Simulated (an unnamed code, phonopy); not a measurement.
# Quasi-harmonic thermodynamics of CdO (Monteponite, Fm-3m), part 2 of 4

Wanted: α(T), C_P(T) and B(T) of CdO (Monteponite) in the quasi-harmonic approximation.

Measurements to reproduce:
- heat capacity C_P per formula unit 43.7 J/mol/K near room temperature (given in “High-Throughput Prediction of Finite-Temperature Properties using the Quasi-Harmonic Approximation”, 2016, arXiv:1603.06924)

unnamed code; DFT LDA, scalar-relativistic, plane waves, PAW (the session's first sound run).

So far. Step 2 (Probe on a coarse mesh): The start is under -6.1 GPa at this level and looks like a metal on this mesh. Step 4 (Relaxing to small residual forces and stress): The residual pressure is 0.0053 GPa, small enough for phonons.

## (5) Phonons on strained cells, q-mesh 2×2×2

Thermal expansion follows from how the free energy of the vibrations (and of the electrons in a metal) changes with strain, so the program makes strained cells, their phonons and a fit in one run.

input.yaml

```yaml
crystal:
  lattice:
    - [0.0, 2.3169478533, 2.3169478533]
    - [2.3169478533, 0.0, 2.3169478533]
    - [2.3169478533, 2.3169478533, 0.0]
  atoms:
    - { symbol: Cd, position: [0.0, 0.0, 0.0] }
    - { symbol: O, position: [0.5, 0.5, 0.5] }
kpoints:
  mp_grid: { grid: [16, 16, 16] }
hamiltonian:
  xc: lda
scf:
  occupations: { method: methfessel_paxton, width: 0.2 }
  lower_state_search: "off"
output:
  eigenvalues: true
phonons:
  method: dfpt
  qmesh: [2, 2, 2]
  temperatures: { t_max: 1200.0, t_step: 50 }
  thermal_expansion: {}
```

Command:

```sh
dft run input.yaml --threads 8 --pin off --max-ram 16384MiB --backend cpu --events-out ev --progress --plain --runs-dir out
```

Numbers of over 12 decimals in the logs are rounded to 6 here.

The program printed:

```text
[...]
Crystal: 2 atoms, lattice volume = 24.876 Å³
Basis set: ecut = 487.2 eV, 609 PW (Γ), exchange–correlation on 48×48×48 points (8 copies of the dense FFT grid, shifted against one another)
Bands: 17, of which v1, the nominal top of the filled ones, is band 13 counted from 1 (12 counted from 0)
Symmetry: 48 space group operations
[...]
k-points: 145 of 4096
[...]
SCF iter   1: F=—  HF=-8672.768050 eV  |F-HF|=—  |Δ(HF+E_count)|=         —  Δρ=1.90e-2  dr2=7.71e-2  ethr=1.77e-3  ⟨swp⟩=4.2  Hψ=10383  notcnv=0
[...]
SCF iter   9: F=-8672.746040 eV  HF=-8672.746040 eV  |F-HF|=0.00e0  |Δ(HF+E_count)|=  1.46e-11  S|Δr|=    0.00e0  Δρ=7.72e-8  dr2=9.36e-13  ethr=1.00e-12  ⟨swp⟩=5.0  Hψ=9117  notcnv=0
SCF 1 converged in 9 iterations: F = -8672.746040 eV  dr2 = 9.36e-13
[...]
relax step   1: F+E_penalty+E_count = -8672.74603989 eV  Δ(F+E_penalty+E_count) = +0.000e0 eV  max|allowed force component| = 1.015e-28 eV/Å  Δτ_max = 0.0000 Å  (9 SCF iters, accepted)
SCF converged after 9 iterations
[...]
Free energy (F): -8672.746040 eV
[...]
Internal energy: -8672.748802 eV  (E = F + TS)
E sigma→0 (E₀):  -8672.746730 eV
Entropy (-TS):   0.002762 eV (1.381 meV/atom)
Fermi energy:    13.200904 eV
[...]
--- Stress (GPa, compression-positive) ---
        0.003333      -0.000000       0.000000
       -0.000000       0.003333       0.000000
        0.000000      -0.000000       0.003333
  P = ⅓ Tr σ = 0.0033 GPa (0.033 kbar)
--- Band table (eV; the first three rows and the last of 145) ---
  k-point 0: bands = [... 9 lower, 6.7369, 11.5829, 11.5829, 11.5829, 12.7293, 27.5179, 30.3426, 30.3426]
  k-point 1: bands = [... 9 lower, 6.6999, 11.1321, 11.6502, 11.6502, 13.2375, 27.1559, 29.7461, 29.9687]
  k-point 2: bands = [... 9 lower, 6.6338, 10.4584, 11.8366, 11.8366, 14.0888, 26.0820, 29.1041, 29.1041]
  k-point 144: bands = [... 9 lower, 7.4562, 9.9141, 9.9141, 11.1436, 19.2036, 22.0610, 22.0610, 23.9875]
── thermal expansion: 3 new cells, 3 in all ──
thermal expansion: relaxation of cell 2
thermal expansion: relaxation of cell 3
── thermal expansion: 2 new cells, 5 in all ──
thermal expansion: relaxation of cell 4
thermal expansion: electrons of cell 4
thermal expansion: phonons of cell 4
thermal expansion: relaxation of cell 5
thermal expansion: electrons of cell 1
thermal expansion: electrons of cell 2
thermal expansion: electrons of cell 3
thermal expansion: electrons of cell 5
thermal expansion: phonons of cell 5
── thermal expansion: 6 new cells, 11 in all ──
thermal expansion: relaxation of cell 6
thermal expansion: relaxation of cell 7
thermal expansion: relaxation of cell 8
thermal expansion: relaxation of cell 9
thermal expansion: relaxation of cell 10
thermal expansion: relaxation of cell 11
thermal expansion: electrons of cell 6
thermal expansion: electrons of cell 7
thermal expansion: electrons of cell 8
thermal expansion: electrons of cell 9
thermal expansion: electrons of cell 10
thermal expansion: electrons of cell 11
thermal expansion: phonons of cell 6
thermal expansion: phonons of cell 7
thermal expansion: phonons of cell 8
--- Relaxed structure (1 steps of the walk, 1 accepted, 0 SCFs on fresh bases) ---
  F+E_penalty+E_count = -8672.74603989 eV   max|allowed force component| = 1.015e-28 eV/Å
  atoms:
    - { symbol: Cd, position: [0.0, 0.0, 0.0] }
    - { symbol: O, position: [0.500000, 0.500000, 0.500000] }
--- Thermal expansion: 11 cells in 3 rounds, 0 GPa ---
  no lower state was looked for at cell 4: scf.lower_state_search: off
  without vibrations: a 3.27677, b 3.27677, c 3.27677 Å, V 24.8784 Å³, B 162.55 GPa
  at 0 K: a 3.28437, b 3.28437, c 3.28437 Å, V 25.0520 Å³, B 158.37 GPa
  zero-point expansion: a +0.232, b +0.232, c +0.232, V +0.698 %
      T/K        a/Å        b/Å        c/Å       V/Å³ | expansion of a, b, c, V (1e-6/K)   | that of V in the mean from 25 °C | C_P, C_V (J/mol K of the cell) | B_T, B_S (GPa)
     0.00    3.28437    3.28437    3.28437    25.0520 |    0.00    0.00    0.00    0.00 |   23.93 |     0.000     0.000 |   158.37   158.37
   150.00    3.28652    3.28652    3.28652    25.1012 |    9.34    9.34    9.34   28.03 |   35.00 |    35.150    34.873 |   155.27   156.51
   298.15    3.29222    3.29222    3.29222    25.2320 |   13.32   13.32   13.32   39.96 |       - |    46.104    45.029 |   148.53   152.08
   400.00    3.29693    3.29693    3.29693    25.3405 |   14.69   14.69   14.69   44.07 |   42.20 |    48.849    47.150 |   143.25   148.41
   550.00    3.30463    3.30463    3.30463    25.5184 |   16.41   16.41   16.41   49.22 |   45.07 |    51.270    48.513 |   134.63   142.28
   700.00    3.31323    3.31323    3.31323    25.7182 |   18.31   18.31   18.31   54.93 |   47.95 |    53.230    49.144 |   124.92   135.30
   850.00    3.32292    3.32292    3.32292    25.9445 |   20.76   20.76   20.76   62.27 |   51.17 |    55.367    49.502 |   113.91   127.40
  1000.00    3.33409    3.33409    3.33409    26.2071 |   24.22   24.22   24.22   72.67 |   55.06 |    58.179    49.740 |   101.26   118.44
  1150.00    3.34749    3.34749    3.34749    26.5241 |   29.70   29.70   29.70   89.09 |   60.12 |    62.515    49.922 |    86.37   108.15
  1200.00    3.35267    3.35267    3.35267    26.6476 |   32.34   32.34   32.34   97.02 |   62.21 |    64.610    49.976 |    80.73   104.37
  the static fit leaves 0.002 meV an atom of the energies and, of the stresses, 0.000 GPa of each cell's largest along a strain (root mean squares over the cells), whose Pulay part it has at -0.050 GPa
  vibrations' free energy: its fit leaves 0.0078 meV an atom at the most
  the electrons' free energy at temperature is in it; its fit leaves 0.0002 meV an atom at the most
  free energies summed between the sampled wave vectors
  estimated error of the fitted expansion in any direction: up to 1.764e-6/K, at 1200 K (an estimate, not a bound: it was exceeded on models of known expansion)
  by sums over the sampled wave vectors an expansion of the volume parts by up to 103.91e-6/K
  by a static energy of one degree less an expansion of the volume parts by up to 0.25e-6/K
  the FFT grids of the static calculations differ: 24 × 24 × 24, 25 × 25 × 25
```

Run time: 3.9 min. Hardware: 8 threads of Arm Neoverse V2, shared host; peak memory 1.6 GiB; 27 min of CPU time.

This step gave:

* pressure: 0.003333 GPa
* volume expansion coefficient at 298 K: 39.96 1e-6/K
* C_P at 298 K: 23.05 J/mol-atom/K
* entropy at 298 K: 29.09 J/mol-atom/K
* isothermal bulk modulus at 298 K: 148.5 GPa
* Grüneisen parameter at 298 K: 2.003
* volume at 298 K: 12.62 Å³/atom
* principal linear expansion coefficients at 298 K: 13.32, 13.32, 13.32 1e-6/K

Strained cells of the study; zero-point energy where phonons were solved; the pressures are stresses at a fixed cutoff and can carry an offset from the finite basis. Expansion cells, by row:

```tsv
cell	|a| (Å)	|b| (Å)	|c| (Å)	V (Å³/atom)	E - E_lowest (meV/atom)	pressure, compression positive (GPa)	gap (eV)	zero-point energy (meV/atom)
1	3.277	3.277	3.277	12.44	0	-0.047	-	-
2	3.303	3.303	3.303	12.74	3.522	-3.718	-	-
3	3.251	3.251	3.251	12.14	3.696	4.068	-	-
4	3.277	3.277	3.277	12.44	0.001	-0.095	-	40.83
5	3.293	3.293	3.293	12.63	1.444	-2.438	-	39.53
6	3.318	3.318	3.318	12.91	8.563	-5.62	-	37.6
7	3.339	3.339	3.339	13.16	18.85	-8.021	-	35.97
8	3.359	3.359	3.359	13.4	32.86	-10.2	-	34.33
9	3.244	3.244	3.244	12.07	5.711	5.126	-	-
10	3.261	3.261	3.261	12.26	1.382	2.424	-	-
11	3.386	3.386	3.386	13.73	56.02	-12.71	-	-
```

Quasi-harmonic; a, b, c are the run's own cell vectors. Expansion, by row:

```tsv
T (K)	a (Å)	b (Å)	c (Å)	alpha (deg)	beta (deg)	gamma (deg)	cell volume (Å³/cell)	alpha_a (1e-6/K)	alpha_b (1e-6/K)	alpha_c (1e-6/K)	alpha_V (1e-6/K)	C_P (J/mol-atom/K)	C_V (J/mol-atom/K)	S (J/mol-atom/K)	B_T (GPa)	B_S (GPa)	Grueneisen	extrapolation	fit error (1e-6/K)
0	3.284	3.284	3.284	60	60	60	25.05	0	0	0	0	0	0	0	158.4	158.4	-	0	0
50	3.284	3.284	3.284	60	60	60	25.05	2.32	2.32	2.32	6.97	5.538	5.535	2.463	158.2	158.2	1.503	0	0.02
100	3.285	3.285	3.285	60	60	60	25.07	6.35	6.35	6.35	19.04	12.9	12.86	8.724	157.1	157.6	1.755	0	0.02
150	3.287	3.287	3.287	60	60	60	25.1	9.34	9.34	9.34	28.03	17.57	17.44	14.92	155.3	156.5	1.886	0	0.02
200	3.288	3.288	3.288	60	60	60	25.14	11.22	11.22	11.22	33.66	20.32	20.06	20.39	153.2	155.2	1.945	0	0.04
250	3.29	3.29	3.29	60	60	60	25.18	12.45	12.45	12.45	37.36	22	21.6	25.12	150.9	153.7	1.979	0	0.05
298.1	3.292	3.292	3.292	60	60	60	25.23	13.32	13.32	13.32	39.96	23.05	22.52	29.09	148.5	152.1	2.003	0	0.06
300	3.292	3.292	3.292	60	60	60	25.23	13.35	13.35	13.35	40.05	23.09	22.54	29.23	148.4	152	2.004	0	0.06
350	3.295	3.295	3.295	60	60	60	25.29	14.07	14.07	14.07	42.2	23.85	23.16	32.85	145.9	150.3	2.024	0	0.06
400	3.297	3.297	3.297	60	60	60	25.34	14.69	14.69	14.69	44.07	24.42	23.57	36.07	143.2	148.4	2.043	0	0.06
450	3.299	3.299	3.299	60	60	60	25.4	15.27	15.27	15.27	45.81	24.89	23.87	38.98	140.5	146.5	2.061	0	0.05
500	3.302	3.302	3.302	60	60	60	25.46	15.84	15.84	15.84	47.51	25.28	24.09	41.62	137.6	144.4	2.08	0	0.05
550	3.305	3.305	3.305	60	60	60	25.52	16.41	16.41	16.41	49.22	25.64	24.26	44.05	134.6	142.3	2.099	0	0.05
600	3.307	3.307	3.307	60	60	60	25.58	17	17	17	51.01	25.97	24.39	46.29	131.5	140.1	2.119	0	0.06
650	3.31	3.31	3.31	60	60	60	25.65	17.63	17.63	17.63	52.9	26.29	24.49	48.38	128.3	137.7	2.14	0	0.07
700	3.313	3.313	3.313	60	60	60	25.72	18.31	18.31	18.31	54.93	26.61	24.57	50.34	124.9	135.3	2.162	0	0.09
750	3.316	3.316	3.316	60	60	60	25.79	19.05	19.05	19.05	57.14	26.95	24.64	52.19	121.4	132.8	2.186	0	0.11
800	3.32	3.32	3.32	60	60	60	25.87	19.86	19.86	19.86	59.57	27.3	24.7	53.94	117.7	130.2	2.211	0	0.13
850	3.323	3.323	3.323	60	60	60	25.94	20.76	20.76	20.76	62.27	27.68	24.75	55.61	113.9	127.4	2.239	0	0.15
900	3.326	3.326	3.326	60	60	60	26.03	21.77	21.77	21.77	65.3	28.1	24.8	57.2	109.9	124.5	2.268	0	0.15
950	3.33	3.33	3.33	60	60	60	26.11	22.91	22.91	22.91	68.73	28.56	24.84	58.73	105.7	121.6	2.3	0	0.13
1000	3.334	3.334	3.334	60	60	60	26.21	24.22	24.22	24.22	72.67	29.09	24.87	60.21	101.3	118.4	2.335	0	0.1
1050	3.338	3.338	3.338	60	60	60	26.31	25.75	25.75	25.75	77.24	29.7	24.9	61.64	96.58	115.2	2.373	0	0.13
1100	3.343	3.343	3.343	60	60	60	26.41	27.54	27.54	27.54	82.63	30.41	24.93	63.04	91.63	111.8	2.415	0	0.37
1150	3.347	3.347	3.347	60	60	60	26.52	29.7	29.7	29.7	89.09	31.26	24.96	64.41	86.37	108.2	2.462	0	0.82
1200	3.353	3.353	3.353	60	60	60	26.65	32.34	32.34	32.34	97.02	32.3	24.99	65.76	80.73	104.4	2.515	0	1.76
```

The expansion coefficient by temperature; values in 1e-6/K:

```tsv
temperature (K)	volume	principal 1
0	0	0
50	6.97	2.32
150	28.0	9.34
200	33.7	11.2
298	40.0	13.3
300	40.0	13.3
400	44.1	14.7
450	45.8	15.3
550	49.2	16.4
600	51.0	17
700	54.9	18.3
750	57.1	19.1
850	62.3	20.8
900	65.3	21.8
1000	72.7	24.2
1050	77.2	25.8
1150	89.1	29.7
1200	97.0	32.3
```

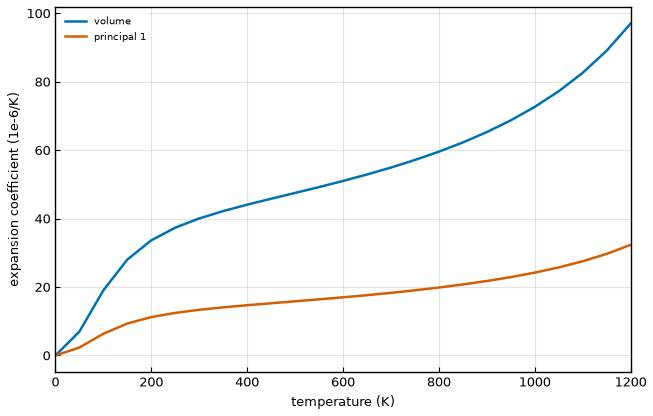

Expansion coefficient, plotted against temperature.

At 298 K the volume expansion is 40.0 × 10⁻⁶/K and B_T is 149 GPa. The q-mesh is coarse, so this is a first estimate. The program raised the cutoff to 487.2 eV by itself: with no cutoff typed, the study takes about 1.16 times the default for its relaxations and scales it with the volume for the phonons.

## (6) Free-energy fit

This step: DFT LDA, scalar-relativistic, plane waves, PAW (phonopy 4.10.0).

Numbers from this step:

```
volume expansion coefficient at 300 K : 39.93 1e-6/K
isothermal bulk modulus at 300 K      : 148.5 GPa
C_P at 300 K                          : 23.14 J/mol-atom/K
Grüneisen parameter at 300 K          : 2.001
```

The energy (each curve on its own zero) by volume; values in meV/atom:

```tsv
volume (Å³/atom)	static	F at 0 K	F at 300 K	F at 1200 K
12.441	0	3.22	6.75	24.6
12.629	1.44	3.35	5.6	16.6
12.913	8.56	8.51	8.65	9.01
13.156	18.9	17.1	15.3	5.98
13.403	32.9	29.5	25.4	5.53
```

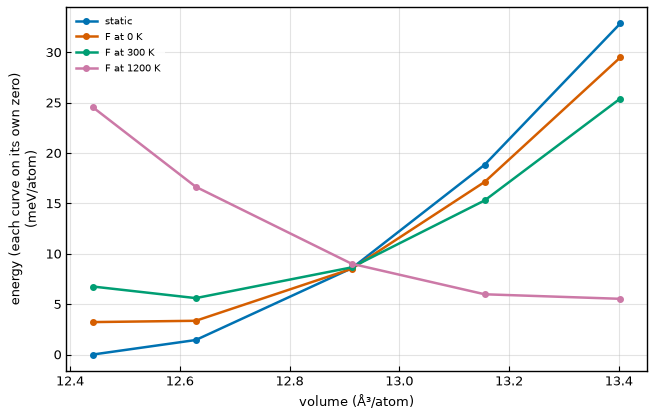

Energy (each curve on its own zero), plotted against volume.

Phonopy-qha, vinet fit of F(V) at each temperature. Qha vinet, by row:

```tsv
T (K)	fitted volume (Å³/atom)	alpha_V (1e-6/K)	B_T (GPa)	C_P (J/mol-atom/K)	Grueneisen
100	12.54	18.48	157.1	12.69	1.705
150	12.55	27.47	155.3	17.54	1.85
200	12.57	33.34	153.2	20.36	1.928
250	12.59	37.18	150.9	22.05	1.972
300	12.62	39.93	148.5	23.14	2.001
350	12.64	42.12	146	23.9	2.024
400	12.67	44.01	143.3	24.47	2.044
450	12.7	45.77	140.5	24.92	2.064
500	12.73	47.49	137.6	25.31	2.084
550	12.76	49.22	134.6	25.66	2.104
600	12.79	51.03	131.5	25.99	2.125
650	12.82	52.94	128.2	26.31	2.147
700	12.86	55	124.8	26.64	2.17
750	12.9	57.24	121.3	26.97	2.195
800	12.93	59.7	117.6	27.32	2.222
850	12.97	62.43	113.8	27.7	2.251
900	13.01	65.48	109.8	28.12	2.282
950	13.06	68.91	105.6	28.59	2.316
1000	13.1	72.81	101.3	29.11	2.352
1050	13.15	77.27	96.78	29.71	2.392
1100	13.21	82.43	92.08	30.4	2.436
1150	13.26	88.45	87.18	31.21	2.484
```

Volume expansion coefficient against temperature; values in 1e-6/K:

```tsv
temperature (K)	phonopy-qha, Vinet	unnamed code's own study
100	18.5	19.0
150	27.5	28.0
200	33.3	33.7
250	37.2	37.4
300	39.9	40.0
350	42.1	42.2
400	44.0	44.1
450	45.8	45.8
500	47.5	47.5
550	49.2	49.2
600	51.0	51.0
650	52.9	52.9
700	55	54.9
750	57.2	57.1
800	59.7	59.6
850	62.4	62.3
900	65.5	65.3
950	68.9	68.7
1000	72.8	72.7
1050	77.3	77.2
1100	82.4	82.6
1150	88.5	89.1
```

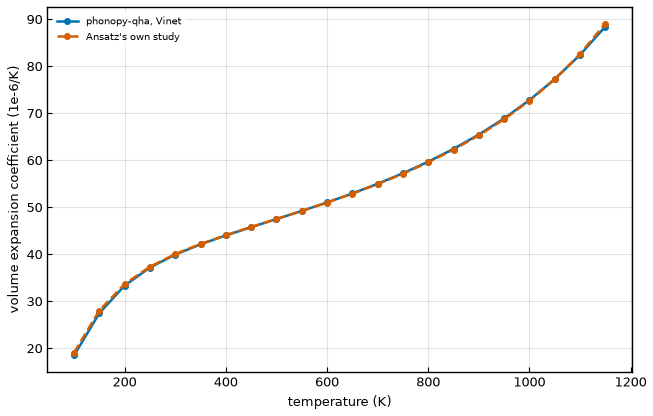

Volume expansion coefficient, plotted against temperature.

The fit gives a volume expansion of 39.9 × 10⁻⁶/K at 300 K, against 40.0 at 298 K from the study itself, whose static fit uses more cells.

[end of part 2 of 4]

[Logs are printed without paths, hosts, clocks, repeated set-up lines and the standing remarks that a program may print on its own settings, such as how far it seeks lower states.]

[Hosts, paths, dates, database ids (printed as entryN), source tags and the programs' standing remarks are cut or masked in the printed files.]

[A step with changed settings may run another functional than the one named; its input shows which.]
